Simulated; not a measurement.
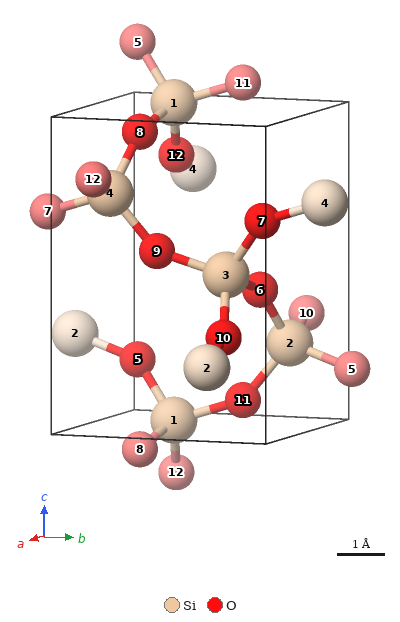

Fig. 1: The structure (ball-and-stick view of the cell of the calculation, seen slightly off an axis; neighbours outside the cell are drawn fainter; atoms are numbered from 1 in the order of the input). An atom can appear more than once, as a periodic image. Near neighbours in the periodic cell (some may lie outside the picture): Si has 4 O at 1.61 Å; O has 2 Si at 1.61 Å.

**Single-point calculation of SiO2**

SiO2 (12 atoms in the cell), computed with DFT, r2SCAN, plane waves, PAW, no spin polarisation.

The structure derives from an entry of the Crystallography Open Database. Figures and captions count atoms from 1; the log counts them from 0 in places.

**The program's output**
```
Engine: dft, x86_64-unknown-linux-gnu
Pseudopotentials: kind: paw
Pseudopotential: Si, paw, valence charge 4, recommended cutoff 500 eV (meta_gga), Si.paw
Pseudopotential: O, paw, valence charge 6, recommended cutoff 500 eV (meta_gga), O.paw
Functional definition: r2SCAN
  parameter k0 = 0.174
  parameter k1 = 0.065
  parameter a1 = 4.9479
  exchange = r2scan_x(k0 = k0, k1 = k1, a1 = a1)
  correlation = r2scan_c
Crystal: 12 atoms, lattice volume = 172.098 Å³
Basis set: ecut = 500 eV, 4341 PW (Γ), exchange–correlation on 160×160×216 points (64 copies of the dense FFT grid, shifted against one another)
Bands: 44, of which v1, the nominal top of the filled ones, is band 32 counted from 1 (31 counted from 0)
Symmetry: 8 space group operations
Space group: P41212 (ITA 92), of the structure as read, at distance tolerance 5.6e-5 Å
k-points: 30 of 144 (time reversal used)
Non-local potential: Si, projectors of the file, l = 0: 2, l = 1: 2, l = 2: 2
Non-local potential: O, projectors of the file, l = 0: 2, l = 1: 2, l = 2: 1
PAW form: soft (Blöchl's): semilocal exchange-correlation on the pseudo side does not see the compensation charge
PAW frozen core: Si, regenerated for the run's functional (the file was generated under x = pbe(κ = 0.804, μ = 0.2195149727645171), c = pbe(β = 0.06672455060314922))
PAW frozen core: O, regenerated for the run's functional (the file was generated under x = pbe(κ = 0.804, μ = 0.2195149727645171), c = pbe(β = 0.06672455060314922))
PAW one-centre angular grid: Si, 302 points (default); XC on 160 Gauss nodes
PAW one-centre angular grid: O, 302 points (default); XC on 160 Gauss nodes
Initial density: superposition of atomic densities (neutral atoms: chi_scale 0, normalization atom), corrected by the library's trained network
Initial wavefunctions: pseudopotential atomic-orbital guess
Functional: x = r2scan, c = r2scan; τ floored in thin density (d = 2e-4 eV/Å³)
SCF iter   1: F=—  HF=-7119.972424 eV  |F-HF|=—  |Δ(HF+E_count)|=         —  Δρ=6.98e-3  dr2=8.33e-2  dr2_τ=1.06e0  ethr=1.77e-3  ⟨swp⟩=7.3  Hψ=6809  notcnv=0  defer=19
preconditioner: auto → Resta (q_TF=auto, 2.314 Å⁻¹)  ε∞=2.6  [insulator: Δε(μ)=6.386 eV  Ē_g=17.935 eV  σ=0.020 eV  W_gap=1.00  n_scr=36 (ndim 8)  ℏωp=22.6 eV  f_vac=0.224  D(μ)=0.00/eV (n_scr^D=0)  ε∞_Penn≈2.6]
SCF iter   2: F=—  HF=-7120.325476 eV  |F-HF|=—  |Δ(HF+E_count)|=   3.53e-1  Δρ=7.28e-3  dr2=8.71e-2  dr2_τ=2.28e-3  ethr=1.30e-4  ⟨swp⟩=3.5  Hψ=2957  notcnv=0  defer=157
SCF iter   3: F=—  HF=-7120.324980 eV  |F-HF|=—  |Δ(HF+E_count)|=   4.95e-4  Δρ=7.21e-3  dr2=8.53e-2  dr2_τ=2.26e-3  ethr=1.30e-4  ⟨swp⟩=1.0  Hψ=1163  notcnv=0  defer=157
SCF iter   4: F=—  HF=-7120.303723 eV  |F-HF|=—  |Δ(HF+E_count)|=   2.13e-2  Δρ=2.62e-3  dr2=5.32e-3  dr2_τ=5.86e-4  ethr=1.30e-4  ⟨swp⟩=2.0  Hψ=2086  notcnv=0  defer=67
automatic band count: iteration 4 solves 41 bands in place of 44: the levels show a gap, and the empty bands left out lie too high to hold charge; the band table lists the bands solved (type scf.n_extra_bands for more)
SCF iter   5: F=—  HF=-7120.305676 eV  |F-HF|=—  |Δ(HF+E_count)|=   1.95e-3  Δρ=2.90e-3  dr2=1.20e-2  dr2_τ=3.82e-4  ethr=8.31e-6  ⟨swp⟩=2.0  Hψ=2296  notcnv=0  defer=67
SCF iter   6: F=—  HF=-7120.304877 eV  |F-HF|=—  |Δ(HF+E_count)|=   7.98e-4  Δρ=2.04e-3  dr2=5.26e-3  dr2_τ=1.49e-4  ethr=8.31e-6  ⟨swp⟩=2.0  Hψ=1797  notcnv=0  defer=67
SCF iter   7: F=—  HF=-7120.305389 eV  |F-HF|=—  |Δ(HF+E_count)|=   5.12e-4  Δρ=1.09e-3  dr2=1.48e-3  dr2_τ=4.30e-5  ethr=8.22e-6  ⟨swp⟩=1.0  Hψ=1175  notcnv=0  defer=67
SCF iter   8: F=—  HF=-7120.305554 eV  |F-HF|=—  |Δ(HF+E_count)|=   1.65e-4  Δρ=2.08e-4  dr2=5.24e-5  dr2_τ=1.55e-6  ethr=2.31e-6  ⟨swp⟩=3.0  Hψ=2335  notcnv=0  defer=67
SCF iter   9: F=—  HF=-7120.305554 eV  |F-HF|=—  |Δ(HF+E_count)|=   3.90e-7  Δρ=1.21e-5  dr2=2.09e-7  dr2_τ=9.56e-9  ethr=8.18e-8  ⟨swp⟩=2.9  Hψ=2504  notcnv=0  defer=67
SCF iter  10: F=—  HF=-7120.305545 eV  |F-HF|=—  |Δ(HF+E_count)|=   9.25e-6  Δρ=1.58e-6  dr2=5.25e-9  dr2_τ=2.04e-10  ethr=3.26e-10  ⟨swp⟩=2.1  Hψ=2139  notcnv=0  defer=67
SCF iter  11: F=-7120.305545 eV  HF=-7120.305545 eV  |F-HF|=2.16e-10  |Δ(HF+E_count)|=   8.22e-9  Δρ=2.39e-7  dr2=1.15e-10  dr2_τ=6.64e-12  ethr=1.56e-12  ⟨swp⟩=12.5  Hψ=6234  notcnv=0
SCF 1 converged in 11 iterations: F = -7120.305545 eV  dr2 = 1.15e-10
  greatest PAW one-centre occupation: 0.869 electrons in one spin orbital (limit 2), on the O atom at site 11 (counted from 0), in its partial waves of l = 0
```

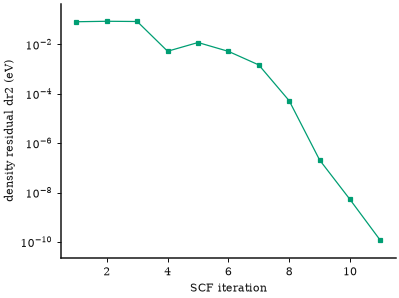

Fig. 2: Convergence of the self-consistent field: density residual dr2 against the SCF iteration. The residual comes down, with one marked jump up, by a factor of about 2.5, at step 5.

```
SCF converged after 11 iterations
Free energy (F): -7120.305545 eV
Harris-Foulkes:  -7120.305545 eV  (|F-HF|=2.16e-10)
Internal energy: -7120.305545 eV  (E = F + TS)
E sigma→0 (E₀):  -7120.305545 eV
Fermi energy:    4.101747 eV
--- Per-component energies (eV) ---
  E_band       = -401.218785
  E_kinetic    = 1620.431571
  E_local      = -4498.944696  (includes V_loc(G=0)·N_el)
  E_nonlocal   = 472.019051
  E_hartree    = 1658.012683
  E_xc         = -800.135015
  E_vxc        = -1059.447698  (∫ρ·V_xc dr)
  E_paw        = -3367.622934  (= ΣΔE_a)
  E_vpaw       = -318.252241  (= ΣTr[D̂ρ^β])
  E_aug_tail   = 0.008491  (compensation charges beyond the density's cutoff)
  E_vtau       = 66.941446  (kinetic-family band-sum trace: ∫τ·v_τ [+ j·A + Jᵃ·Aᵃ] dr)
  E_ewald      = -2203.513436
  E_core_change = -0.561259  (= ΣΔE_core)
  E_smearing   = -0.000000  (= −TS)
  E_closure    = -0.000000  (closes the sum)
  Σ components = -7120.305545   (vs F -7120.305545, Δ=0.00e0)
--- Forces (eV/Å), atoms counted from 1 ---
  atom   1  Si     0.00309194     0.00309194     0.00000000
  atom   2  Si    -0.00309194     0.00309194    -0.00000000
  atom   3  Si    -0.00309194    -0.00309194     0.00000000
  atom   4  Si     0.00309194    -0.00309194    -0.00000000
  atom   5  O     -0.00098885    -0.00410747     0.00421394
  atom   6  O      0.00410747    -0.00098885     0.00421394
  atom   7  O      0.00098885     0.00410747     0.00421394
  atom   8  O     -0.00410747     0.00098885     0.00421394
  atom   9  O     -0.00098885     0.00410747    -0.00421394
  atom  10  O      0.00410747     0.00098885    -0.00421394
  atom  11  O      0.00098885    -0.00410747    -0.00421394
  atom  12  O     -0.00410747    -0.00098885    -0.00421394
  max |Σ_I F_I| component: 7.16e-18 eV/Å
--- Stress (GPa, compression-positive) ---
       -0.035002       0.000000      -0.000000
        0.000000      -0.035002      -0.000000
       -0.000000      -0.000000       0.007552
  P = ⅓ Tr σ = -0.0208 GPa (-0.208 kbar)
--- Band table (eV; the first three rows and the last of 30) ---
  k-point 0: bands = ["-19.4954", "-18.5952", "-18.5952", "-17.4623", "-17.4183", "-17.4129", "-17.4045", "-17.4045", "-8.6222", "-6.5190", "-6.5190", "-4.9250", "-4.8105", "-4.8105", "-4.3048", "-4.1494", "-2.0811", "-2.0519", "-2.0519", "-1.4811", "-1.3983", "-1.0932", "-0.8710", "-0.8454", "-0.8454", "-0.3912", "-0.3912", "-0.3391", "0.2401", "0.6247", "0.6247", "0.9313", "7.2722", "10.5670", "10.5670", "11.0513", "11.0513", "11.5142", "11.9676", "12.8543", "12.9090"]
  k-point 1: bands = ["-19.4319", "-18.9585", "-18.2000", "-17.5622", "-17.4159", "-17.4120", "-17.4062", "-17.4060", "-8.4484", "-7.2820", "-5.8185", "-5.0160", "-4.7829", "-4.6995", "-4.4118", "-4.2522", "-2.0250", "-2.0227", "-1.9258", "-1.4351", "-1.3298", "-1.0701", "-1.0249", "-0.9383", "-0.8796", "-0.7653", "-0.2042", "0.0563", "0.2852", "0.4271", "0.5972", "0.8167", "7.6295", "9.7019", "10.8679", "11.2607", "11.4331", "11.5478", "11.7207", "12.7096", "12.7333"]
  k-point 2: bands = ["-19.2472", "-19.2472", "-17.8314", "-17.8314", "-17.4107", "-17.4107", "-17.4094", "-17.4094", "-7.9680", "-7.9680", "-5.3036", "-5.3036", "-4.6243", "-4.6243", "-4.4837", "-4.4837", "-1.9769", "-1.9769", "-1.6203", "-1.6203", "-1.1759", "-1.1759", "-0.9871", "-0.9871", "-0.9837", "-0.9837", "0.0918", "0.0918", "0.3885", "0.3885", "0.5345", "0.5345", "8.5523", "8.5523", "11.2765", "11.2765", "11.5157", "11.5157", "12.2938", "12.2938", "12.4650"]
  k-point 29: bands = ["-18.5600", "-18.5600", "-18.5600", "-18.5600", "-17.4763", "-17.4763", "-17.4763", "-17.4763", "-6.5561", "-6.5561", "-6.5561", "-6.5561", "-4.1796", "-4.1796", "-4.1796", "-4.1796", "-2.0852", "-2.0852", "-2.0852", "-2.0852", "-1.3399", "-1.3399", "-1.3399", "-1.3399", "-0.4305", "-0.4305", "-0.4305", "-0.4305", "0.3128", "0.3128", "0.3128", "0.3128", "10.9076", "10.9076", "10.9076", "10.9076", "11.5572", "11.5572", "11.5572", "11.5572", "12.2610"]
```

The run was set up as follows.

**Input**
```yaml
crystal:
  lattice:
    - [4.9851410283, 0.0, 0.0]
    - [0.0, 4.9851410283, 0.0]
    - [0.0, 0.0, 6.924998349]
  atoms:
    - { symbol: Si, position: [0.3018365755, 0.3018365755, 0.0] }
    - { symbol: Si, position: [0.1981634245, 0.8018365755, 0.25] }
    - { symbol: Si, position: [0.6981634245, 0.6981634245, 0.5] }
    - { symbol: Si, position: [0.8018365755, 0.1981634245, 0.75] }
    - { symbol: O, position: [0.2384146761, 0.1080316279, 0.1808281769] }
    - { symbol: O, position: [0.3919683721, 0.7384146761, 0.4308281769] }
    - { symbol: O, position: [0.7615853239, 0.8919683721, 0.6808281769] }
    - { symbol: O, position: [0.6080316279, 0.2615853239, 0.9308281769] }
    - { symbol: O, position: [0.7384146761, 0.3919683721, 0.5691718231] }
    - { symbol: O, position: [0.8919683721, 0.7615853239, 0.3191718231] }
    - { symbol: O, position: [0.2615853239, 0.6080316279, 0.0691718231] }
    - { symbol: O, position: [0.1080316279, 0.2384146761, 0.8191718231] }
basis:
  ecutwfc: 500
kpoints:
  mp_grid: { grid: [6, 6, 4] }
hamiltonian:
  xc: r2scan
scf:
  occupations: { method: gaussian, width: 0.02 }
  convergence: { dr2_threshold: 1.0e-09 }
  mixing: { algorithm: msr1, beta: 0.1 }
output:
  forces: true
  eigenvalues: true
  stress: true
```

Launched with:
```bash
dft run input.yaml --threads 4 --pin off --max-ram 10240MiB --backend cpu --events-out ev --progress --plain --runs-dir out
```

**Key numbers**

```tsv
quantity	value
outcome	converged
space group (tolerance 0.01 Å)	P4₁2₁2 (92)
electrons treated	64
free energy	−7120.3055 eV
Fermi energy	4.102 eV
gap on the k-point mesh	6.34 eV
pressure	−0.02 GPa
largest force (length of the vector)	0.006 eV/Å
hardware	4 threads of Intel Xeon @ 2.50GHz (Skylake/Cascade Lake), 189 GiB of memory available, shared host
wall time	24 s (CPU time 88 s)
peak memory	0.88 GiB
```

Settings chosen away from the usual ones: scf.convergence.dr2_threshold set to 1e-09; scf.mixing.algorithm set to msr1; scf.mixing.beta set to 0.1.
